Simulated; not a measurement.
# Second-order optical response of SnClF3 (model structure)

How strongly does SnClF3 (model structure) double the frequency of light? The structure is a model built here, which may or may not match a known phase.

Calculated with an electronic-structure code; DFT, PBE, plane-wave PAW, default files, scalar-relativistic, independent-particle optical response without local fields.

### Step 1. The structure

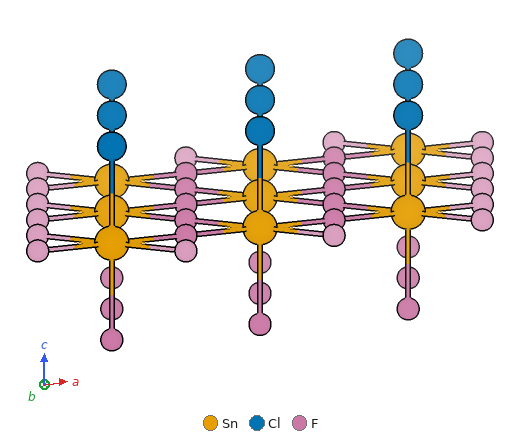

Start, viewed nearly edge on; tin orange, chlorine blue, fluorine pink. 2×2×1 cells are drawn. Some periodic images of atoms are drawn too.

The cell holds 5 atoms: 1 Sn, 1 Cl and 3 F. Its edges and angles: a = 4.497 Å, b = 6.360 Å, c = 32.147 Å, α = 90.0°, β = 90.0°, γ = 45.0°. The F of the upper face replaced by Cl in a single layer of SnF4. Vacuum lies along c. The height across the vacuum is the one that the program set for its solve, not the one typed.

### Step 2. Relaxation

Spectra hang on bond lengths, so the cell is first brought to its minimum.

This step: DFT, PBE, plane-wave PAW, default files, scalar-relativistic, relaxation.

input.yaml

```yaml
crystal:
  lattice:
    - [4.4969346, 0.0, 0.0]
    - [4.4969346, 4.4969346, 0.0]
    - [0.0, 0.0, 19.75882]
  atoms:
    - { symbol: Sn, position: [0.0, 0.0, 0.5] }
    - { symbol: Cl, position: [0.0, 0.0, 0.60561414] }
    - { symbol: F, position: [0.5, 0.5, 0.5] }
    - { symbol: F, position: [0.5, 0.0, 0.5] }
    - { symbol: F, position: [0.0, 0.0, 0.39438586] }
  periodic: [true, true, false]
kpoints:
  mp_grid: { grid: [8, 8, 1] }
scf:
  occupations: { method: fermi_dirac, width: 0.05 }
hamiltonian:
  xc: pbe
  pseudopotentials: { kind: paw }
output:
  forces: true
  stress: true
relax:
  f_tol: 0.02
  max_steps: 50
  cell: {}
```

Run with:

```sh
> dft run input.yaml --threads 4 --pin off --max-ram 8192MiB --backend cpu --events-out ev --progress --plain --runs-dir out
```

Numbers of over 12 decimals in the logs are rounded to 6 here.

Output:

```text
[...]
cell:  # Å, volume = 566.4311 Å³
    - [4.197606, 0, 0.0]
    - [4.197606, 4.197606, 0.0]
    - [0.0, 0.0, 32.147243]
  atoms:
    - { symbol: Sn, position: [-2.739801608231182e-18, 0, 0.305345] }
    - { symbol: Cl, position: [6.633230464079725e-18, 0, 0.377007] }
    - { symbol: F, position: [0.500000, 0.500000, 0.303859] }
    - { symbol: F, position: [0.500000, 0, 0.303859] }
    - { symbol: F, position: [5.713669319030886e-18, 0, 0.246517] }
[key lines of the parts left out:]
SCF converged after 8 iterations
Free energy (F): -9530.546573 eV
Fermi energy:    -7.474265 eV
P = ½ c Tr σ = -0.0196 N/m
```

Wall time 32 s (4 threads of Intel Xeon Platinum 8488C (Sapphire Rapids), shared host); peak memory 1 GiB; 2 min of CPU time.

With the open boundary the program solves in a cell lengthened to 32.1 Å along the normal; volumes below are of that cell.

Step by step:

```tsv
step	energy less that of the first step (eV)	largest force component (eV/Å)	volume (Å³)
1	0.0000	7.9083	650.10
2	-1.1244	1.0026	605.24
3	-1.2406	0.3842	575.01
4	-1.2500	0.1695	567.50
5	-1.2499	0.0478	568.75
6	-1.2499	0.0072	569.03
7*	-1.2340	0.0102	569.03
8	-1.2359	0.0005	566.43
9*	-1.2348	0.0008	566.43
```

Relaxation steps marked * repeat the geometry before them on a plane-wave basis chosen anew for their cell, so energy and pressure can jump there.

Forces are held to the 8 operations that the run works with; a distortion that breaks them can't arise in this run.

```tsv
cell as run	before	after	change
a (Å)	4.497	4.198	-6.7 %
b (Å)	6.360	5.936	-6.7 %
```

The atoms that moved most (Å, along periodic axes as changes of fractional coordinates times the final cell, across vacuum about the mean position):

```tsv
atom	dx	dy	dz	length
Cl2	0.000	0.000	0.154	0.154
F5	0.000	0.000	0.132	0.132
F4	0.000	0.000	-0.111	0.111
F3	0.000	0.000	-0.111	0.111
Sn1	0.000	0.000	-0.063	0.063
```

Final coordinates:

```xyz
5
Lattice="4.1976 0.0000 0.0000 4.1976 4.1976 0.0000 0.0000 0.0000 32.1472" Properties=species:S:1:pos:R:3
Sn    0.0000    0.0000    9.8160
Cl    0.0000    0.0000   12.1198
F     4.1976    2.0988    9.7682
F     2.0988    0.0000    9.7682
F     0.0000    0.0000    7.9248
```

The relaxation ends with a largest force component of 7.6e-4 eV/Å.

### Step 3. Ground state and bands

First the ground state: is it a metal or has it a gap?

This step: DFT, PBE, plane-wave PAW, default files, scalar-relativistic, ground state.

input.yaml

```yaml
crystal:
  lattice:
    - [4.1976061666, 0.0, 0.0]
    - [4.1976061666, 4.1976061666, 0.0]
    - [0.0, 0.0, 32.1472431269]
  atoms:
    - { symbol: Sn, position: [0.0, 0.0, 0.3053448668] }
    - { symbol: Cl, position: [0.0, 0.0, 0.3770074709] }
    - { symbol: F, position: [0.5, 0.5, 0.3038589958] }
    - { symbol: F, position: [0.5, 0.0, 0.3038589958] }
    - { symbol: F, position: [0.0, 0.0, 0.2465171102] }
  periodic: [true, true, false]
kpoints:
  mp_grid: { grid: [9, 9, 1] }
  band_path:
    path: [[0.5, 0.0, 0.0], [0.0, 0.0, 0.0], [0.5, 0.5, 0.0], [0.5, 0.0, 0.0]]
    npoints: 20
scf:
  occupations: { method: fermi_dirac, width: 0.05 }
  n_extra_bands: 9
hamiltonian:
  xc: pbe
  pseudopotentials: { kind: paw }
output:
  forces: true
  stress: true
  populations: true
  write_bands: true
```

Output:

```text
[...]
Crystal: 5 atoms, lattice volume = 566.431 Å³
Basis set: ecut = 420 eV, 10919 PW (Γ), exchange–correlation on 60×80×432 points (8 copies of the dense FFT grid, shifted against one another)
Bands: 30, of which v1, the nominal top of the filled ones, is band 21 counted from 1 (20 counted from 0)
[...]
k-points: 15 of 81
[...]
SCF 1 converged in 8 iterations: F = -9530.546485 eV  dr2 = 1.35e-8
[...]
SCF converged after 8 iterations
Free energy (F): -9530.546485 eV
[...]
Fermi energy:    -7.472419 eV
[...]
```

Run time: 13 s. Hardware: 4 threads; peak memory 1.2 GiB.

Read-outs, printed or worked out from the files:

| Quantity | Value |
| --- | --- |
| free energy | -9530.5465 eV |
| Fermi energy | -7.472 eV |
| gap by band count | 2.816 eV |
| electrons | 42 |
| symmetry operations | 8 |
| gap on the k-mesh | 2.816 eV |
| gap on the path | 2.814 eV |
| least direct gap on the path | 2.862 eV |

There is a gap, 2.81 eV on the path.

### Step 4. Spectrum

With the density converged, the vertical transitions are summed over the zone.

This step: DFT, PBE, plane-wave PAW, default files, scalar-relativistic, independent-particle optical response without local fields.

input.yaml, the sections that differ from step 3:

```yaml
kpoints:
  mp_grid: { grid: [9, 9, 1] }
scf:
  occupations: { method: fixed }
output:
  optics:
    e_range: [0, 12]
    de: 0.05
    sigma: 0.1
    nscf_kmesh: { grid: [12, 12, 1] }
    bands: { spectra_wanted_up_to: 12 }
# crystal, hamiltonian: as in step 3
```

Output:

```text
[...]
Crystal: 5 atoms, lattice volume = 566.431 Å³
Basis set: ecut = 420 eV, 10919 PW (Γ)
Bands: 26, of which v1, the nominal top of the filled ones, is band 21 counted from 1 (20 counted from 0)
Symmetry: 8 space group operations
[...]
k-points: 15 of 81
[...]
SCF iter   1: F=—  HF=-9530.544111 eV  |F-HF|=—  |Δ(HF+E_count)|=         —  Δρ=9.78e-4  dr2=7.89e-3  ethr=1.77e-3  ⟨swp⟩=6.5  Hψ=1983  notcnv=0  defer=43
[...]
SCF iter  12: F=-9530.546380 eV  HF=-9530.546380 eV  |F-HF|=5.09e-11  |Δ(HF+E_count)|=  5.82e-11  Δρ=1.82e-8  dr2=1.18e-12  ethr=1.00e-12  ⟨swp⟩=19.9  Hψ=2148  notcnv=0
SCF 1 converged in 12 iterations: F = -9530.546380 eV  dr2 = 1.18e-12
[...]
NSCF: frozen V_eff on 28 k-points
[...]
output.optics: what the bands over the 56 summed would add to eps1, eps2 and the energy-loss function is held between a lower and an upper bound (11 Lanczos steps). eps1, eps2 and their loss function (loss_summed_bands) are given on every row as the summed bands alone make them. Along an axis, on a row where the two bounds hold the loss function to about 1 % of the greater of itself and 0.5 % of |1/eps|, its cell (loss_completed) is given, with the completed eps1 and eps2 that it is formed of (a cell that is left empty reads nan in the table and null in the record). The two bounds hold it so along every axis on all 241 rows up to 12.000 eV. [rest of the remark cut]
SCF converged after 12 iterations
Free energy (F): -9530.546380 eV
[...]
Internal energy: -9530.546380 eV  (E = F + TS)
E sigma→0 (E₀):  -9530.546380 eV
Fermi energy:    -8.946876 eV
[...]
--- Band table (eV; the first three rows and the last of 15) ---
  k-point 0: bands = [... 17 lower, -10.1038, -10.1038, -8.9930, -8.9930, -6.1311, -1.4137 (-1.4138°), -0.7146, -0.4522, ... 1 higher]
  k-point 1: bands = [... 17 lower, -10.1035, -10.0951, -9.0533, -8.9875, -6.0150, -1.2881 (-1.2883°), -0.6241, -0.3547, ... 1 higher]
  k-point 2: bands = [... 17 lower, -10.1024, -10.0911, -9.1909, -8.9735, -5.6728, -0.9528 (-0.9530°), -0.5014 (-0.5015°), -0.0518, ... 1 higher]
  k-point 14: bands = [... 17 lower, -10.2465, -10.2048, -9.3276, -9.3236, -3.3278, -1.6585, -1.5649, 0.3108, ... 1 higher]
  ° read free of the cell's end (the report's vacuum.weakly_bound_levels)
```

The job ended after 46 s (4 threads; peak memory 1.7 GiB; 3 min of CPU time).

Reading the cycles: dr2 is the Hartree energy of the density residual (eV), the measure of convergence; HF is the Harris–Foulkes estimate of the energy, which meets the free energy F at convergence.

Read-outs, printed or worked out from the files:

- static polarisability along x: 0.6875 Å
- onset (0.5 % absorbance, or the direct gap if higher): 4.193 eV
- strongest absorbance peak: 11.69 eV
- peak absorbance: 10.39 %
- least direct gap on the mesh: 2.862 eV
- bands summed: 56
- spectra valid up to: 15.85 eV
- program's estimate of the k-sum error in Im epsilon: 0.11 %
- electrons in the f-sum: 12.44

The absorbance of the free sheet, E ∥ x or y has structure finer than the step of the table below, so its rows give means over 1 eV, whole bins alone (the curve runs from 0 to 12 eV). Peaks (eV: height): 6.0: 2.77, 9.0: 8.99, 9.7: 8.53, 10.6: 6.38, 11.7: 10.4.

Table of absorbance of the free sheet, E ∥ x or y by photon energy; means over each step:

```tsv
photon energy (eV)	absorbance of the free sheet, E ∥ x or y (%)
2	0
3	0.111
4	0.316
5	0.515
6	2.10
7	0.690
8	1.50
9	7.20
10	5.56
11	5.85
```

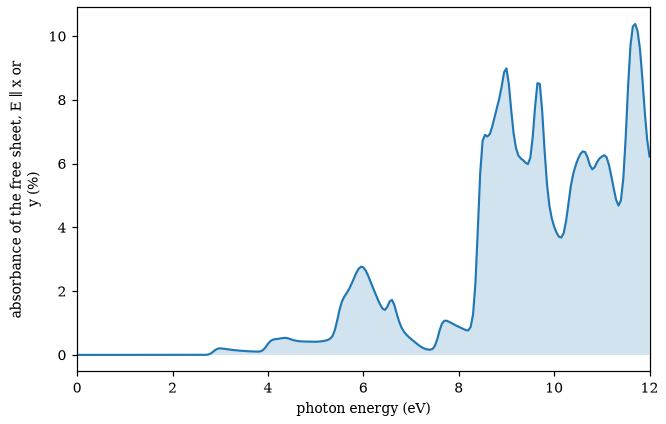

Absorbance of the free sheet, E ∥ x or y against photon energy.

### Step 5. Second-order susceptibility

The static χ(2) follows from first-order wave functions by the 2n+1 theorem, local fields included.

This step: DFT, PBE, plane-wave PAW, default files, scalar-relativistic, static second-order response by perturbation theory.

Edit input.yaml of step 4 so:

```diff
@@ -19,8 +19,3 @@
   pseudopotentials: { kind: paw }
-output:
-  optics:
-    e_range: [0, 12]
-    de: 0.05
-    sigma: 0.1
-    nscf_kmesh: { grid: [12, 12, 1] }
-    bands: { spectra_wanted_up_to: 12 }
+dielectric:
+  raman: true
```

Output:

```text
[...]
Crystal: 5 atoms, lattice volume = 566.431 Å³
Basis set: ecut = 420 eV, 10919 PW (Γ), exchange–correlation on 80×80×432 points (8 copies of the dense FFT grid, shifted against one another)
Bands: 26, of which v1, the nominal top of the filled ones, is band 21 counted from 1 (20 counted from 0)
[...]
k-points: 25 of 81 (irreducible under 2 space group operations, time reversal used)
[...]
SCF 1 converged in 10 iterations: F = -9530.546485 eV  dr2 = 1.45e-11
[...]
DFPT response loops at Γ: preconditioner auto → none (the input reference at scf.mixing.eps_inf says where Resta's filter doesn't serve); β = 0.50; Broyden in place of MSR1
[...]
Bands: 22, of which v1, the nominal top of the filled ones, is band 21 counted from 1 (20 counted from 0)
k-points: 30 of 100 (irreducible under 4 space group operations)
[...]
SCF 1 converged in 8 iterations: F = -9530.530953 eV  dr2 = 9.10e-12
[...]
SCF converged after 10 iterations
Free energy (F): -9530.546485 eV
[...]
Fermi energy:    -8.947050 eV
[...]
ε∞ (high-frequency dielectric tensor):
[...]
α∞ (the layer's polarisability for a field applied outside it; Å, Gaussian; ε∞ is over the cell's 32.147 Å):
[...]
solved inside a basis spanned on kpoints, on 10×10×1 k-points: ε∞ is read to err by 1.3e-3, Z* by 1.7e-2 e (field_mesh: kpoints solves on kpoints); Z* is corrected for what the basis lacks
[...]
```

The job ended after 4.9 min (4 threads; peak memory 2.8 GiB).

Read-outs, printed or worked out from the files:

```
largest chi(2) component at low energy : 0.1736 nm pm/V
```

Static second-order susceptibility; symmetry ties some of these components together, cell value times cell height. Chi2, by row:

```tsv
component	χ(2) (nm·pm/V)
xxz	-0.15
yyz	-0.15
zzz	-0.17
```

### Step 6. Summary of results

- gap on the path: 2.81 eV
- least direct gap on the path: 2.86 eV
- static polarisability along x: 0.688 Å
- onset (0.5 % absorbance, or the direct gap if higher): 4.19 eV
- strongest absorbance peak: 11.7 eV
- peak absorbance: 10.4 %
- largest chi(2) component at low energy (second-order susceptibility): 0.174 nm pm/V

In words: The largest component at low energy is 0.174 nm pm/V. In the base spectrum excitons and phonon-assisted transitions are missing, and so are local fields; PBE gaps are as a rule too small, which pulls the onset down and the polarisability up. In the base run ε includes the program's bounded estimate of what the bands above those summed add. Spin-orbit coupling is left out although heavy atoms are present. In the base run the cell is 32.1 Å high, and the in-plane polarisability is (ε − 1) times that height over 4π; a run in another cell uses its own height.

[Logs are printed without paths, hosts, clocks, repeated set-up lines and the standing remarks that a program may print on its own settings, such as how far it seeks lower states.]

[Hosts, paths, dates, database ids (printed as entryN), source tags and the programs' standing remarks are cut or masked in the printed files.]
